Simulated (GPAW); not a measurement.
# Band structure of Bi₂Se₃

Bi₂Se₃ (space group R3̄m, No. 166), with a = 4.191 Å and c = 29.929 Å. The plot shows bands taken from a PBE calculation by GPAW (a plane-wave cutoff of 450 eV). Dots are the computed points. Zero is the top of the valence band.

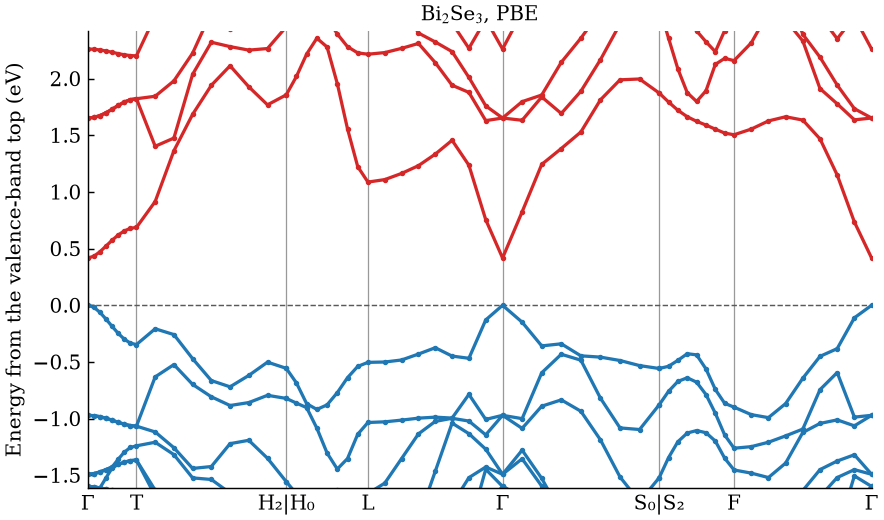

Both band edges lie at Γ on this path. The smallest gap on the path, 0.42 eV, is a vertical one to within 0.01 eV. Spin–orbit coupling is left out; with Bi in the crystal it would split and shift some of these bands, gaps included.

| point | highest filled (eV) | lowest empty (eV) | difference (eV) |
| --- | --- | --- | --- |
| Γ | 0.00 | 0.42 | 0.42 |
| T | −0.35 | 0.69 | 1.03 |
| H₂ | −0.56 | 1.86 | 2.41 |
| H₀ | −0.56 | 1.86 | 2.41 |
| L | −0.50 | 1.09 | 1.59 |
| S₀ | −0.56 | 1.87 | 2.43 |
| S₂ | −0.56 | 1.87 | 2.43 |
| F | −0.90 | 1.50 | 2.40 |

Measured cost of this study's runs, whether or not they are used above (GPAW, PBE, Bi2Se3, 5 atoms, cutoff 450 eV), all on 4 MPI ranks of Arm Neoverse V1, shared host:

| run | k-mesh | wall time |
| --- | --- | --- |
| SCF | 6×6×6 | 1.9 min |
| bands | – | 1.9 min |

Each time is that of one step. Some steps read the files of earlier runs, which need not all be listed here.
